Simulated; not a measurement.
# AlCCl+ (doublet): inputs that go wrong

3 inputs are run for AlCCl+ (doublet) as typed; the log has to tell whether the result can be used and what must change.

Computed with an electronic-structure code, Gaussian basis. Level: the settings change from run to run.

10 further runs of the same task are left out: 5 that didn't finish, 5 set aside as unsound or not needed. Runs told in other sessions of the task aren't counted.

### Step 1. What is computed

The geometry is a PBE0/def2-TZVP stationary point (not a proven minimum) of the parent state, kept for this charge and spin.

3 atoms, charge 1, spin multiplicity 2.

Atoms are counted from 1 here; the program's logs count them from 0.

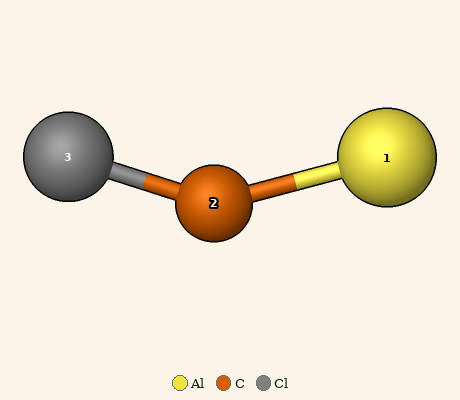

The geometry (aluminium yellow, carbon orange, chlorine grey); atoms are numbered from 1 in the order of the file.

As a file:

```
Al    0.0000   -0.0844    1.9185
C     0.0000    0.4145    0.0736
Cl    0.0000   -0.0762   -1.4850
```

### Step 2. Try 1

Input file in.yaml:

```yaml
crystal:
  periodic: [false, false, false]
  atoms:
    - {symbol: Al, position_ang: [0.000000, -0.084423, 1.918457]}
    - {symbol: C, position_ang: [0.000000, 0.414488, 0.073585]}
    - {symbol: Cl, position_ang: [0.000000, -0.076169, -1.484972]}
basis:
  gaussian: {orbitals: cc-pVDZ}
total_charge: 1
magnetization: {spin_polarized: false, initial_magnetization: 7}
correlation: {method: ccsd_t, electrons: outside_noble_gas}
scf: {lower_state_search: off}
```

Started as:

```console
> dft run in.yaml --threads 1 --pin off --events-out ev --progress --plain --max-ram 2393MiB
```

Output:

```text
Functional definition: HF
  name "HF"
  cite "Fock, Z. Phys. 61, 126 (1930) doi:10.1007/BF01340294"
  parent pbe
  exchange = exact_x
  correlation = 0
these checks for a lower state are left out or cut short: stability, starts, cluster_reference, orbital_swaps, neighbouring_geometries, increment
511 factors; integrals over basis functions are off by at most 1.3e-3 eV
mean field evaluation 1: about -20088.3599 eV, gradient 2.2e1 eV
mean field evaluation 2: about -20088.3678 eV, gradient 2.2e1 eV
mean field evaluation 4: about -20091.6510 eV, gradient 3.9e0 eV
mean field evaluation 8: about -20092.2198 eV, gradient 3.1e0 eV
mean field evaluation 16: about -20092.8360 eV, gradient 2.3e-4 eV
mean field -20092.83602771 eV, -738.3981046050 hartree, gradient 1.3e-6 eV, S^2 15.750000; 0 other end points of the search recorded, 0 dependent functions left out
11 core orbitals not correlated: weight in the atoms' cores, before any rotation towards them, 1.000 or more for the frozen orbitals, at most 0.000 for the correlated occupied ones
reference -20092.83602771 eV, -738.3981046050 hartree; 10, 3 occupied and 29, 36 virtual orbitals, 511 factors
second order -4.84559105 eV of doubles, -0.12600577 eV of singles
cycle   1  -5.54424868 eV  change   -5.7e-1 eV  update   7.0e-2
cycle   2  -5.79074320 eV  change   -2.5e-1 eV  update   3.4e-2
cycle   3  -5.83784313 eV  change   -4.7e-2 eV  update   2.2e-2
cycle   4  -5.85593470 eV  change   -1.8e-2 eV  update   1.5e-2
cycle   5  -5.87030267 eV  change   -1.4e-2 eV  update   8.8e-3
cycle   6  -5.87594546 eV  change   -5.6e-3 eV  update   4.8e-3
cycle   7  -5.87578974 eV  change    1.6e-4 eV  update   2.4e-3
cycle   8  -5.87613360 eV  change   -3.4e-4 eV  update   1.2e-3
cycle   9  -5.87631509 eV  change   -1.8e-4 eV  update   7.5e-4
cycle  10  -5.87639543 eV  change   -8.0e-5 eV  update   5.0e-4
cycle  11  -5.87661951 eV  change   -2.2e-4 eV  update   3.0e-4
cycle  12  -5.87663217 eV  change   -1.3e-5 eV  update   1.5e-4
cycle  13  -5.87662742 eV  change    4.7e-6 eV  update   6.8e-5
cycle  14  -5.87661545 eV  change    1.2e-5 eV  update   2.4e-5
cycle  15  -5.87661710 eV  change   -1.6e-6 eV  update   9.8e-6
perturbative correction -0.16819303 eV, -0.0061809800 hartree
Total energy: -20098.88083784 eV, -738.6202472800 hartree
Checks for a lower state left out: stability, starts, cluster_reference, orbital_swaps, neighbouring_geometries, increment
```

Wall time 1.4 s (1 thread of Arm Neoverse V1, shared host).

**Diagnosis.** The run converged, which proves nothing about the input. Far too many unpaired electrons are asked for. Its energy belongs to the state of multiplicity 8, not to the doublet that was meant. To mend it, set initial_magnetization to that of the wanted state.

### Step 3. Try 2

Input file in.yaml:

```yaml
crystal:
  periodic: [false, false, false]
  atoms:
    - {symbol: Al, position_ang: [0.000000, -0.084423, 1.918457]}
    - {symbol: C, position_ang: [0.000000, 0.414488, 0.073585]}
    - {symbol: Cl, position_ang: [0.000000, -0.076169, -1.484972]}
basis:
  gaussian: {orbitals: def2-SVP}
total_charge: 1
magnetization: {spin_polarized: false, initial_magnetization: 1}
correlation: {method: sc_nevpt2, electrons: valence}
output: {forces: true}
```

Launched as before.

Output:

```text
Error: this correlation method needs an active space: name one as the reference
```

It took 0.03 s on 1 thread of Arm Neoverse V1, shared host.

What is wrong: The run was refused. This method needs an active space and has none. To mend it, add an active_space block.

### Step 4. Try 3

Input file in.yaml:

```yaml
crystal:
  periodic: [false, false, false]
  atoms:
    - {symbol: Al, position_ang: [0.000000, -0.084423, 1.918457]}
    - {symbol: C, position_ang: [0.000000, 0.414488, 0.073585]}
    - {symbol: Cl, position_ang: [0.000000, -0.076169, -1.484972]}
basis:
  gaussian: {orbitals: cc-pVDZ}
total_charge: 1
magnetization: {spin_polarized: false, initial_magnetization: 1}
correlation: {method: sc_nevpt2, electrons: all, active_space: {window: {electrons: 3, orbitals: 3}, places: [1, 2]}}
scf: {lower_state_search: light}
```

The command is unchanged.

Output:

```text
Error: invalid value for `correlation.active_space`: name one of window, places and ras
```

Run time: 0.03 s. Hardware: 1 thread of Arm Neoverse V1, shared host.

**Diagnosis.** The run was refused. The active space is defined twice. Cure: keep one definition.

### Step 5. How the runs ended

```tsv
try	level	ended	cause	time
1	CCSD(T) on ROHF/cc-pVDZ	converged	far too many unpaired electrons are asked for	1.4 s
2	'sc_nevpt2'/def2-SVP	refused	this method needs an active space and has none	0.03 s
3	NEVPT2(3,3)/cc-pVDZ	refused	the active space is defined twice	0.03 s
```

1 converged, 2 refused. The input that converges on a wrong geometry or spin is the dangerous one: no error points at it, so geometry and ⟨S²⟩ have to be checked.
